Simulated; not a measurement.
# Relaxation around Cd on the Mg site in MgF₂

Cd on the Mg site in MgF₂, a crystal with space group P4₂/mnm: charge state −1, in a supercell of 72 atoms whose total spin moment was set to 1 μB. The atoms were relaxed with PBEsol.

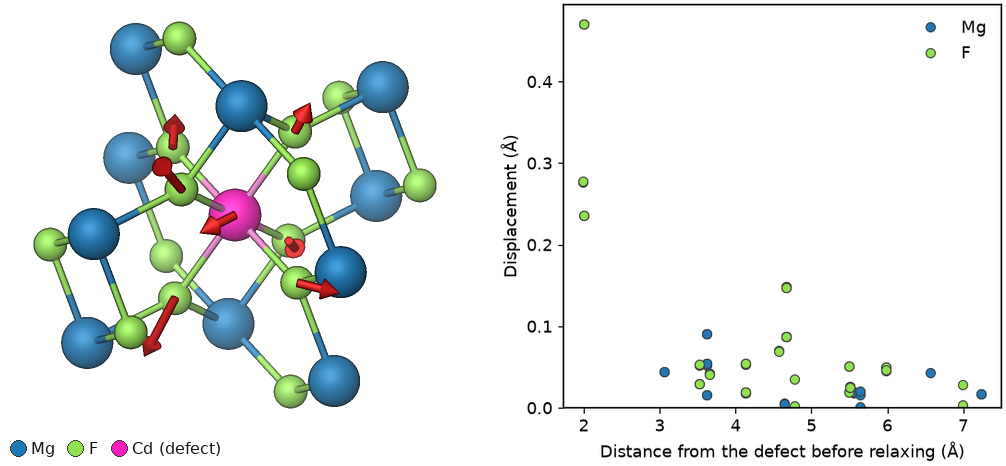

Left: the surroundings of the defect before relaxing, with arrows 3 times as long as the displacements. Right: how far each other atom moves.

The nearest neighbours of the Cd atom are six F. Their distance from it grows from 2.00 to 2.32 Å on average. They don't all do so alike: afterwards they lie between 2.25 and 2.41 Å away. Cd itself leaves the site's centre by 0.27 Å. The largest displacement of another atom is 0.47 Å; beyond 4.6 Å, half the shortest distance between a defect and its periodic image, no atom moves by more than 0.15 Å.

Measured cost: 3.7 min on 4 threads of Arm Neoverse V1, shared host (relaxation of atoms, PBEsol, spin-polarised, Mg23CdF48, 72 atoms, charge -1, k-mesh 1×1×1, cutoff 420 eV).
